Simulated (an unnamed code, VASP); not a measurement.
## Cu2O (Cuprite): VASP beside the unnamed code

Aim: how closely do two programs agree when they are given the same cell, functional and k mesh?

Main program and level: unnamed code; plane waves, with VASP 6.6.1 beside it; band structure at LDA and band structure at HSE06.

## (1) The starting structure

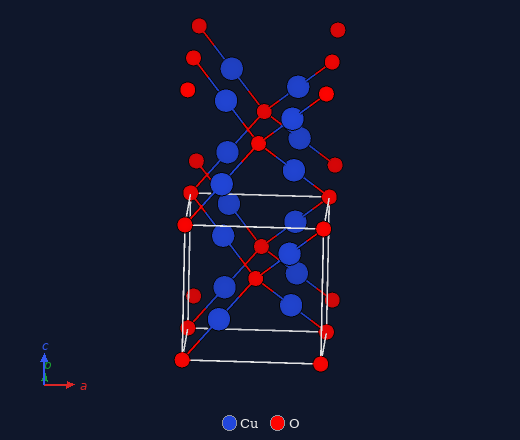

The starting structure, seen slightly off an axis (copper blue, oxygen red). 1×2×2 cells are drawn. Bonds to atoms that aren't drawn are left out. Some periodic images of atoms are drawn too.

Coordinates:

```cif
data_structure
_symmetry_space_group_name_H-M 'Pn-3m:1'
_symmetry_Int_Tables_number 224
_cell_length_a 4.1793
_cell_length_b 4.1793
_cell_length_c 4.1793
_cell_angle_alpha 90.000
_cell_angle_beta 90.000
_cell_angle_gamma 90.000
_cell_volume 73.00
loop_
_atom_site_label
_atom_site_type_symbol
_atom_site_symmetry_multiplicity
_atom_site_Wyckoff_symbol
_atom_site_fract_x
_atom_site_fract_y
_atom_site_fract_z
_atom_site_occupancy
Cu1 Cu 4 b 0.75000 0.25000 0.75000 1
O1 O 2 a 0.50000 0.50000 0.50000 1
```

## (2) VASP: band structure, LDA

Levels along a path test the potential and the projectors away from the mesh points.

Lines of VASP's logs that name or quote its potential files are left out.

File INCAR:

```
SYSTEM = Cu2O
PREC = Accurate
ENCUT = 460
EDIFF = 1E-06
NELM = 100
ISMEAR = 0
SIGMA = 0.03
LREAL = .FALSE.
ALGO = Normal
GGA = CA
NBANDS = 44
LORBIT = 11
LWAVE = .FALSE.
LCHARG = .FALSE.
KPAR = 4
LASPH = .TRUE.
```

File POSCAR:

```
Cu2O
1.0
    4.1793353169      0.0000000000      0.0000000000
    0.0000000000      4.1793353169      0.0000000000
    0.0000000000      0.0000000000      4.1793353169
Cu O
4 2
Direct
    0.7500000000      0.2500000000      0.7500000000
    0.2500000000      0.7500000000      0.7500000000
    0.7500000000      0.7500000000      0.2500000000
    0.2500000000      0.2500000000      0.2500000000
    0.5000000000      0.5000000000      0.5000000000
    0.0000000000      0.0000000000      0.0000000000
```

File KPOINTS:

```
Automatic mesh
0
Gamma
6 6 6
0 0 0
```

File KPOINTS_OPT:

```
Line mode
8
Line-mode
Reciprocal
  0.00000000   0.00000000   0.00000000 GAMMA
  0.00000000   0.50000000   0.00000000 X

  0.00000000   0.50000000   0.00000000 X
  0.50000000   0.50000000   0.00000000 M

  0.50000000   0.50000000   0.00000000 M
  0.00000000   0.00000000   0.00000000 GAMMA

  0.00000000   0.00000000   0.00000000 GAMMA
  0.50000000   0.50000000   0.50000000 R

  0.50000000   0.50000000   0.50000000 R
  0.00000000   0.50000000   0.00000000 X

  0.50000000   0.50000000   0.00000000 M
  0.50000000   0.50000000   0.50000000 R
```

Potentials, in the order of the species: Cu and O (LDA family, release 64).

On the command line:

```
mpirun -np 4 vasp_std
```

Numbers of over 12 decimals in the logs are rounded to 6 here.

The log of the run:

```text
[banner, memory and clock lines left out]
running    4 mpi-ranks, on    1 nodes
 distrk:  each k-point on    1 cores,    4 groups
 distr:  one band on    1 cores,    1 groups

 POSCAR found type information on POSCAR CuO
 POSCAR found :  2 types and       6 ions
 LDA part: xc-table for (Slater(with rela. corr.)+CA(PZ))
 , standard interpolation
 POSCAR, INCAR and KPOINTS ok, starting setup
 FFT: planning ... GRIDC
 FFT: planning ... GRID_SOFT
 FFT: planning ... GRID
 WAVECAR not read
 entering main loop
       N       E                     dE             d eps       ncg     rms          rms(c)
DAV:   1     0.536109864013E+03    0.53611E+03   -0.21733E+04  1804   0.190E+03
DAV:   2     0.577038467518E+02   -0.47841E+03   -0.44095E+03  1760   0.397E+02
DAV:   3    -0.337110941001E+02   -0.91415E+02   -0.85383E+02  1872   0.188E+02
DAV:   4    -0.388014269112E+02   -0.50903E+01   -0.50284E+01  2424   0.552E+01
DAV:   5    -0.388665943025E+02   -0.65167E-01   -0.65134E-01  2408   0.670E+00    0.189E+01
DAV:   6    -0.360686324179E+02    0.27980E+01   -0.39656E+01  2288   0.120E+02    0.125E+01
DAV:   7    -0.326454721719E+02    0.34232E+01   -0.12067E+01  2404   0.763E+01    0.277E+00
DAV:   8    -0.326441210084E+02    0.13512E-02   -0.77005E-01  2248   0.507E+00    0.159E+00
DAV:   9    -0.326044720705E+02    0.39649E-01   -0.46786E-02  2176   0.257E+00    0.454E-01
DAV:  10    -0.326012961998E+02    0.31759E-02   -0.13464E-02  2436   0.163E+00    0.136E-01
DAV:  11    -0.326010827397E+02    0.21346E-03   -0.14032E-03  2584   0.397E-01    0.520E-02
DAV:  12    -0.326010387502E+02    0.43989E-04   -0.19414E-04  2420   0.148E-01    0.110E-02
DAV:  13    -0.326010400525E+02   -0.13024E-05   -0.28779E-05  2432   0.533E-02    0.472E-03
DAV:  14    -0.326010398666E+02    0.18598E-06   -0.19822E-06  1304   0.214E-02
   1 F= -.32601040E+02 E0= -.32601040E+02  d E =-.163817E-19
 Start KPOINTS_OPT (optional k-point list driver)
k-point batch [1-20\48]
       N       E                     dE             ncg
DAV:   1     0.118934718295E+05   -0.10086E+05     1812
DAV:   2     0.266042829701E+04   -0.92330E+04     1760
DAV:   3     0.884361242923E+03   -0.17761E+04     1884
DAV:   4     0.783491365581E+03   -0.10087E+03     2276
DAV:   5     0.782083486291E+03   -0.14079E+01     2144
DAV:   6     0.782052533645E+03   -0.30953E-01     2248
DAV:   7     0.782051382341E+03   -0.11513E-02     2192
DAV:   8     0.782051323391E+03   -0.58949E-04     2020
DAV:   9     0.782051320186E+03   -0.32054E-05     1600
DAV:  10     0.782051319799E+03   -0.38705E-06     1212
[...]
k-point batch [41-48\48]
       N       E                     dE             ncg
DAV:   1     0.245472345694E+05   -0.98110E+04      740
DAV:   2     0.208769164866E+05   -0.36703E+04      712
DAV:   3     0.201944891405E+05   -0.68243E+03      772
DAV:   4     0.201604761409E+05   -0.34013E+02      928
DAV:   5     0.201600312583E+05   -0.44488E+00      888
DAV:   6     0.201600214483E+05   -0.98101E-02      936
DAV:   7     0.201600211356E+05   -0.31270E-03      888
DAV:   8     0.201600211233E+05   -0.12276E-04      728
DAV:   9     0.201600211227E+05   -0.63945E-06      616
```

Hardware: 4 MPI ranks of AMD EPYC 7R43 (Zen 3), shared host.

OUTCAR, selected parts (step 2):

```text
ion  position               nearest neighbor table
   1  0.750  0.250  0.750-   5 1.81   6 1.81
   2  0.250  0.750  0.750-   5 1.81   6 1.81
   3  0.750  0.750  0.250-   5 1.81   6 1.81
   4  0.250  0.250  0.250-   5 1.81   6 1.81
   5  0.500  0.500  0.500-   1 1.81   2 1.81   3 1.81   4 1.81
   6  0.000  0.000  0.000-   1 1.81   2 1.81   3 1.81   4 1.81

  LATTYP: Found a simple cubic cell.
 ALAT       =     4.1793353169

 Subroutine GETGRP returns: Found 48 space group operations
 (whereof 24 operations were pure point group operations)

The static configuration has the point symmetry T_d .
 The point group associated with its full space group is O_h .

 Found     20 irreducible k-points:

   k-points           NKPTS =     20   k-points in BZ     NKDIM =     20   number of bands    NBANDS=     44

   dimension x,y,z NGX =    30 NGY =   30 NGZ =   30
   dimension x,y,z NGXF=    60 NGYF=   60 NGZF=   60

   ENCUT  =  460.0 eV  33.81 Ry    5.81 a.u.   7.31  7.31  7.31*2*pi/ulx,y,z

   NELECT =      56.0000    total number of electrons

 k-points in reciprocal lattice and weights: Automatic mesh
   0.00000000  0.00000000  0.00000000       0.005
   0.16666667  0.00000000  0.00000000       0.028
   0.33333333  0.00000000  0.00000000       0.028
   0.50000000  0.00000000  0.00000000       0.014
   0.16666667  0.16666667  0.00000000       0.056
   0.33333333  0.16666667  0.00000000       0.111
   0.50000000  0.16666667  0.00000000       0.056
   0.33333333  0.33333333  0.00000000       0.056
   0.50000000  0.33333333  0.00000000       0.056
[...]
0.50000000  0.50000000  0.33333333       0.028
   0.50000000  0.50000000  0.50000000       0.005

 average (electrostatic) potential at core
       1 -66.5342       2 -66.5342       3 -66.5342       4 -66.5342       5 -72.7173
       6 -72.7173

 E-fermi :   5.2978

 k-point     1 :       0.0000    0.0000    0.0000
  band No.  band energies     occupation
    ...
     24       3.3989      2.00000
     25       3.3989      2.00000
     26       5.1149      2.00000
     27       5.1149      2.00000
     28       5.1149      2.00000
     29       5.8056      0.00000
     30       6.1526      0.00000
     31       6.1526      0.00000
     32      13.3697      0.00000
     33      13.3697      0.00000
    ...

 k-point     2 :       0.1667    0.0000    0.0000
  band No.  band energies     occupation
    ...
     24       3.3754      2.00000
     25       3.3754      2.00000
     26       4.1286      2.00000
     27       5.0391      2.00000
     28       5.0391      2.00000
     29       6.0513      0.00000
     30       6.6259      0.00000
     31       7.2184      0.00000
     32      12.8762      0.00000
     33      13.2136      0.00000
    ...

 k-point     3 :       0.3333    0.0000    0.0000
  band No.  band energies     occupation
    ...
     24       3.2910      2.00000
     25       3.5896      2.00000
     26       3.5896      2.00000
     27       4.8338      2.00000
     28       4.8338      2.00000
     29       6.7153      0.00000
     30       7.7732      0.00000
     31       7.9614      0.00000
     32      11.1790      0.00000
     33      12.9274      0.00000
    ...

  Total       -0.3282151     -0.3282151     -0.3282151     -0.0000000      0.0000000     -0.0000000
  in kB       -7.2035650     -7.2035650     -7.2035650     -0.0000000      0.0000000     -0.0000000
  external PRESSURE =      -7.2035650 kB  Pullay stress =       0.0000000 kB

  energy-cutoff  :      460.00
  volume of cell :       73.00
      direct lattice vectors                 reciprocal lattice vectors
     4.179335317  0.000000000  0.000000000     0.239272498  0.000000000  0.000000000
     0.000000000  4.179335317  0.000000000     0.000000000  0.239272498  0.000000000
     0.000000000  0.000000000  4.179335317     0.000000000  0.000000000  0.239272498

 POSITION                                       TOTAL-FORCE (eV/Angst)
 -----------------------------------------------------------------------------------
      3.13450      1.04483      3.13450        -0.000000     -0.000000     -0.000000
      1.04483      3.13450      3.13450         0.000000      0.000000      0.000000
      3.13450      3.13450      1.04483        -0.000000     -0.000000      0.000000
      1.04483      1.04483      1.04483        -0.000000      0.000000      0.000000
      2.08967      2.08967      2.08967         0.000000     -0.000000     -0.000000
      0.00000      0.00000      0.00000         0.000000     -0.000000     -0.000000
 -----------------------------------------------------------------------------------
    total drift:                                0.000000      0.000000      0.000000

  FREE ENERGIE OF THE ION-ELECTRON SYSTEM (eV)
  ---------------------------------------------------
  free  energy   TOTEN  =       -32.6010398666 eV

  energy  without entropy=      -32.6010398666  energy(sigma->0) =      -32.60103987

 total charge
# of ion       s       p       d       tot
------------------------------------------
    1        0.452   0.370   9.236  10.058
    2        0.452   0.370   9.236  10.058
    3        0.452   0.370   9.236  10.058
    4        0.452   0.370   9.236  10.058
    5        1.539   3.502   0.000   5.041
    6        1.539   3.502   0.000   5.041
--------------------------------------------------
tot          4.884   8.485  36.945  50.314

[... 3 further parts left out ...]
```

The run ends at a pressure of -0.72 GPa.

## (3) the unnamed code: band structure, LDA

The unnamed code runs on its default PAW (the set named soft_2) files.

The same cell, functional (in two slightly different forms), mesh and smearing now go to the unnamed code, which takes its cutoff from its data sets.

File input.yaml:

```yaml
crystal:
  lattice:
    - [4.1793353169, 0.0, 0.0]
    - [0.0, 4.1793353169, 0.0]
    - [0.0, 0.0, 4.1793353169]
  atoms:
    - { symbol: Cu, position: [0.75, 0.25, 0.75] }
    - { symbol: Cu, position: [0.25, 0.75, 0.75] }
    - { symbol: Cu, position: [0.75, 0.75, 0.25] }
    - { symbol: Cu, position: [0.25, 0.25, 0.25] }
    - { symbol: O, position: [0.5, 0.5, 0.5] }
    - { symbol: O, position: [0.0, 0.0, 0.0] }
hamiltonian:
  xc: lda
  pseudopotentials: { kind: paw }
kpoints:
  mp_grid: { grid: [6, 6, 6] }
  band_path:
    path:
      - [0.0, 0.0, 0.0]
      - [0.0, 0.07143, 0.0]
      - [0.0, 0.21429, 0.0]
      - [0.0, 0.28571, 0.0]
      - [0.0, 0.42857, 0.0]
      - [0.0, 0.5, 0.0]
      - [0.07143, 0.5, 0.0]
      - [0.21429, 0.5, 0.0]
      - [0.28571, 0.5, 0.0]
      - [0.42857, 0.5, 0.0]
      - [0.5, 0.5, 0.0]
      - [0.42857, 0.42857, 0.0]
      - [0.28571, 0.28571, 0.0]
      - [0.14286, 0.14286, 0.0]
      - [0.07143, 0.07143, 0.0]
      - [0.0, 0.0, 0.0]
      - [0.07143, 0.07143, 0.07143]
      - [0.21429, 0.21429, 0.21429]
      - [0.35714, 0.35714, 0.35714]
      - [0.42857, 0.42857, 0.42857]
      - [0.5, 0.5, 0.5]
      - [0.35714, 0.5, 0.35714]
      - [0.28571, 0.5, 0.28571]
      - [0.14286, 0.5, 0.14286]
      - [0.07143, 0.5, 0.07143]
      - [0.5, 0.5, 0.0]
      - [0.5, 0.5, 0.14286]
      - [0.5, 0.5, 0.21429]
      - [0.5, 0.5, 0.35714]
      - [0.5, 0.5, 0.5]
    npoints: 1
scf:
  occupations: { method: gaussian, width: 0.03 }
  n_extra_bands: 9
output:
  forces: true
  stress: true
  eigenvalues: true
```

On the command line:

```
dft run input.yaml --threads 4 --pin off --max-ram 9216MiB --backend cpu --events-out ev --progress --plain --runs-dir out
```

The log of the run:

```text
scf.n_extra_bands = 9 over 44 filled bands (N_el = 88.0): the run solves 53 bands
Engine: dft, x86_64-unknown-linux-gnu
Pseudopotentials: kind: paw
Pseudopotential: Cu, paw, valence charge 19, recommended cutoff 420 eV (normal), Cu.paw
Pseudopotential: O, paw, valence charge 6, recommended cutoff 420 eV (normal), O.paw
Functional definition: SPW92
  exchange = slater_x
  correlation = pw_c
Crystal: 6 atoms, lattice volume = 73.000 Å³
Basis set: ecut = 420 eV, 1365 PW (Γ)
Bands: 53, of which v1, the nominal top of the filled ones, is band 44 counted from 1 (43 counted from 0)
Symmetry: 48 space group operations
Space group: Pn-3m (ITA 224), of the structure as read, at distance tolerance 4.2e-5 Å
k-points: 20 of 216
Non-local potential: Cu, projectors of the file, l = 0: 3, l = 1: 2, l = 2: 3, l = 3: 1
Non-local potential: O, projectors of the file, l = 0: 2, l = 1: 2, l = 2: 1
PAW form: soft (Blöchl's): semilocal exchange-correlation on the pseudo side does not see the compensation charge
PAW frozen core: Cu, regenerated for the run's functional, and the local potential with it (the file was generated under x = pbe(κ = 0.804, μ = 0.219515), c = pbe(β = 0.066725))
PAW frozen core: O, regenerated for the run's functional, and the local potential with it (the file was generated under x = pbe(κ = 0.804, μ = 0.219515), c = pbe(β = 0.066725))
PAW one-centre angular grid: Cu, 590 points (default); XC on 64 Gauss nodes
PAW one-centre angular grid: O, 110 points (default); XC on 64 Gauss nodes
Initial density: superposition of atomic densities (neutral atoms: chi_scale 0, normalization atom), corrected by the library's trained network
Initial wavefunctions: pseudopotential atomic-orbital guess
Functional: x = slater, c = lda
SCF iter   1: F=—  HF=-27330.670277 eV  |F-HF|=—  |Δ(HF+E_count)|=         —  Δρ=2.39e-2  dr2=2.48e-1  ethr=1.77e-3  ⟨swp⟩=6.2  Hψ=3747  notcnv=0
preconditioner: auto → Resta (q_TF=auto, 2.815 Å⁻¹)  ε∞=11.0  [insulator: Δε(μ)=0.674 eV  Ē_g=10.286 eV  σ=0.030 eV  W_gap=1.00  n_scr=26 (ndim 8)  ℏωp=32.5 eV  f_vac=0.015  D(μ)=0.00/eV (n_scr^D=0)  ε∞_Penn≈11.0]
SCF iter   2: F=—  HF=-27330.629989 eV  |F-HF|=—  |Δ(HF+E_count)|=   4.03e-2  Δρ=1.12e-2  dr2=5.47e-2  ethr=2.82e-4  ⟨swp⟩=2.2  Hψ=1865  notcnv=0  defer=62
SCF iter   3: F=—  HF=-27330.609743 eV  |F-HF|=—  |Δ(HF+E_count)|=   2.02e-2  Δρ=5.17e-3  dr2=9.51e-3  ethr=6.21e-5  ⟨swp⟩=2.4  Hψ=1920  notcnv=0  defer=62
SCF iter   4: F=—  HF=-27330.607951 eV  |F-HF|=—  |Δ(HF+E_count)|=   1.79e-3  Δρ=1.88e-3  dr2=1.29e-3  ethr=1.08e-5  ⟨swp⟩=2.2  Hψ=1376  notcnv=0  defer=62
SCF iter   5: F=—  HF=-27330.607580 eV  |F-HF|=—  |Δ(HF+E_count)|=   3.71e-4  Δρ=3.33e-4  dr2=6.02e-5  ethr=1.46e-6  ⟨swp⟩=2.4  Hψ=1426  notcnv=0  defer=62
SCF iter   6: F=—  HF=-27330.607568 eV  |F-HF|=—  |Δ(HF+E_count)|=   1.19e-5  Δρ=8.68e-5  dr2=2.45e-6  ethr=6.84e-8  ⟨swp⟩=2.1  Hψ=1495  notcnv=0  defer=62
SCF iter   7: F=—  HF=-27330.607568 eV  |F-HF|=—  |Δ(HF+E_count)|=   2.00e-7  Δρ=3.37e-5  dr2=4.48e-7  ethr=2.79e-9  ⟨swp⟩=1.4  Hψ=1207  notcnv=0  defer=62
SCF iter   8: F=-27330.607568 eV  HF=-27330.607568 eV  |F-HF|=4.91e-9  |Δ(HF+E_count)|=   5.71e-9  Δρ=3.24e-6  dr2=8.42e-9  ethr=1.14e-10  ⟨swp⟩=8.2  Hψ=4155  notcnv=0
SCF 1 converged in 8 iterations: F = -27330.607568 eV  dr2 = 8.42e-9
  greatest PAW one-centre occupation: 1.000 electrons in one spin orbital (limit 2), on the Cu atom at site 0 (counted from 0), in its partial waves of l = 0
NSCF: frozen V_eff on 30 k-points
SCF converged after 8 iterations
Free energy (F): -27330.607568 eV
Harris-Foulkes:  -27330.607568 eV  (|F-HF|=4.91e-9)
Internal energy: -27330.607568 eV  (E = F + TS)
E sigma→0 (E₀):  -27330.607568 eV
Fermi energy:    11.909872 eV
--- Per-component energies (eV) ---
  E_band       = -1783.817738
  E_kinetic    = 1547.758146
  E_local      = -19342.503209  (includes V_loc(G=0)·N_el)
  E_nonlocal   = 1692.999574
  E_hartree    = 8428.261702
  E_xc         = -495.833659
  E_vxc        = -641.435292  (∫ρ·V_xc dr)
  E_paw        = -6676.588932  (= ΣΔE_a)
  E_vpaw       = -1897.170892  (= ΣTr[D̂ρ^β])
  E_aug_tail   = 0.005771  (compensation charges beyond the density's cutoff)
  E_ewald      = -12486.699444
  E_core_change = 1.992483  (= ΣΔE_core)
  E_smearing   = -0.000000  (= −TS)
  E_closure    = 0.000000  (closes the sum)
  Σ components = -27330.607568   (vs F -27330.607568, Δ=0.00e0)
--- Forces (eV/Å), atoms counted from 1 ---
  atom   1  Cu     0.00000000    -0.00000000     0.00000000
  atom   2  Cu     0.00000000    -0.00000000     0.00000000
  atom   3  Cu     0.00000000    -0.00000000    -0.00000000
  atom   4  Cu     0.00000000    -0.00000000     0.00000000
  atom   5  O      0.00000000     0.00000000     0.00000000
  atom   6  O     -0.00000000    -0.00000000    -0.00000000
  max |Σ_I F_I| component: 3.47e-18 eV/Å
--- Stress (GPa, compression-positive) ---
       -1.326415       0.000000       0.000000
        0.000000      -1.326415       0.000000
        0.000000       0.000000      -1.326415
  P = ⅓ Tr σ = -1.3264 GPa (-13.264 kbar)
--- Band table (eV; the first three rows and the last of 20) ---
  k-point 0: bands = [... 40 lower, 9.8773, 11.5681, 11.5681, 11.5681, 12.2502, 12.5672, 12.5672, 19.7690, ... 5 higher]
  k-point 1: bands = [... 40 lower, 9.8508, 10.5695, 11.4916, 11.4916, 12.4934, 13.0454, 13.6460, 19.2771, ... 5 higher]
  k-point 2: bands = [... 40 lower, 10.0454, 10.0454, 11.2854, 11.2854, 13.1517, 14.1974, 14.3908, 17.6013, ... 5 higher]
  k-point 19: bands = [... 40 lower, 10.4966, 10.9520, 10.9520, 10.9520, 13.8939, 13.8939, 13.8939, 16.6168, ... 5 higher]
```

The job ended after 2.4 s (4 threads of Intel Xeon Platinum 8559C (Emerald Rapids), shared host; peak memory 0.46 GiB; 5.4 s of CPU time).

In the SCF lines HF is the Harris–Foulkes energy and dr2 the Hartree energy of the density residual, in eV; the loop may stop once dr2 is under the threshold and the program's other checks hold. Hψ counts applications of the Hamiltonian.

## (4) Differences

Known differences besides the PAW data sets themselves: the two LDA forms differ slightly; the data sets hold 88 valence electrons in the unnamed code (default PAW (the set named soft_2) files) and 56 in VASP; the cutoff is 420 eV in the unnamed code and 460 eV in VASP; the unnamed code makes its cores anew for this functional, VASP keeps those of its LDA data sets. Total energies have different zeros and are not compared.

Both answers:

| quantity | unnamed code | VASP | difference |
| --- | --- | --- | --- |
| pressure (GPa) | -1.33 | -0.72 | -0.61 |
| gap over the path points (eV) | 0.682 | 0.691 | -0.009 |

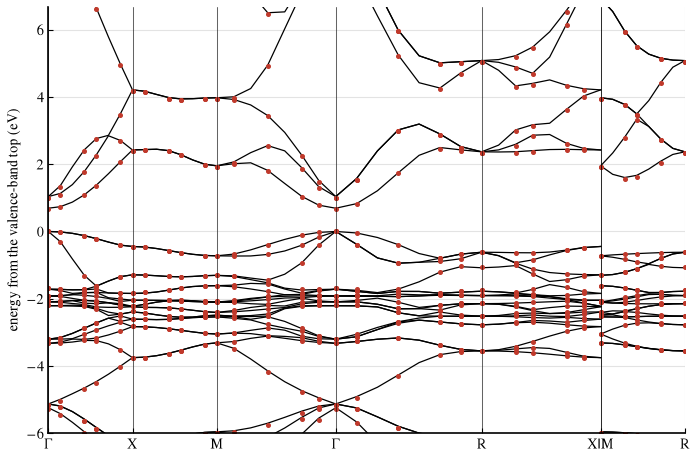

Bands from VASP (lines) and levels from the unnamed code (dots). Dots without a line are higher empty bands that the VASP plot leaves out.

Levels at points of the path, from each program's valence-band top (eV; 4 filled, then empty):

| k (reciprocal lattice) | unnamed code | VASP |
| --- | --- | --- |
| 0.000 0.000 0.000 | -1.69 0.00 0.00 0.00 0.68 1.00 1.00 | -1.72 0.00 0.00 0.00 0.69 1.04 1.04 |
| 0.000 0.071 0.000 | -1.70 -0.31 -0.01 -0.01 0.73 1.09 1.33 | -1.72 -0.30 -0.01 -0.01 0.74 1.13 1.36 |
| 0.000 0.214 0.000 | -1.72 -1.32 -0.12 -0.12 1.08 1.75 2.41 | -1.73 -1.31 -0.12 -0.12 1.09 1.79 2.43 |
| 0.000 0.286 0.000 | -1.62 -1.62 -0.21 -0.21 1.36 2.25 2.74 | -1.63 -1.63 -0.21 -0.21 1.38 2.28 2.76 |
| 0.000 0.429 0.000 | -1.34 -1.34 -0.41 -0.41 2.06 2.68 3.48 | -1.34 -1.34 -0.41 -0.41 2.08 2.71 3.50 |
| 0.000 0.500 0.000 | -1.29 -1.29 -0.45 -0.45 2.40 2.40 4.18 | -1.29 -1.29 -0.45 -0.45 2.42 2.42 4.21 |
| 0.071 0.500 0.000 | -1.30 -1.30 -0.46 -0.46 2.41 2.41 4.14 | -1.30 -1.30 -0.46 -0.46 2.44 2.44 4.17 |
| 0.214 0.500 0.000 | -1.34 -1.34 -0.57 -0.57 2.38 2.38 3.95 | -1.34 -1.34 -0.57 -0.57 2.40 2.40 3.98 |
| 0.286 0.500 0.000 | -1.35 -1.35 -0.63 -0.63 2.26 2.26 3.91 | -1.35 -1.35 -0.63 -0.63 2.28 2.28 3.94 |
| 0.429 0.500 0.000 | -1.32 -1.32 -0.71 -0.71 1.98 1.98 3.94 | -1.32 -1.32 -0.71 -0.71 2.00 2.00 3.97 |

Among the levels compared (up to four filled and three empty ones at each point), filled levels agree within 25 meV and empty ones within 42 meV. The unnamed code's pressure holds a Pulay correction of 0.51 GPa; VASP's holds none.

(Continued in part 2 of 2.)

[Lines on the potential files, build, host, timing and source positions are cut from VASP's logs without a mark.]

[Logs are printed without paths, hosts, clocks, repeated set-up lines and the standing remarks that a program may print on its own settings, such as how far it seeks lower states.]

[Hosts, paths, dates, database ids (printed as entryN), source tags and the programs' standing remarks are cut or masked in the printed files.]
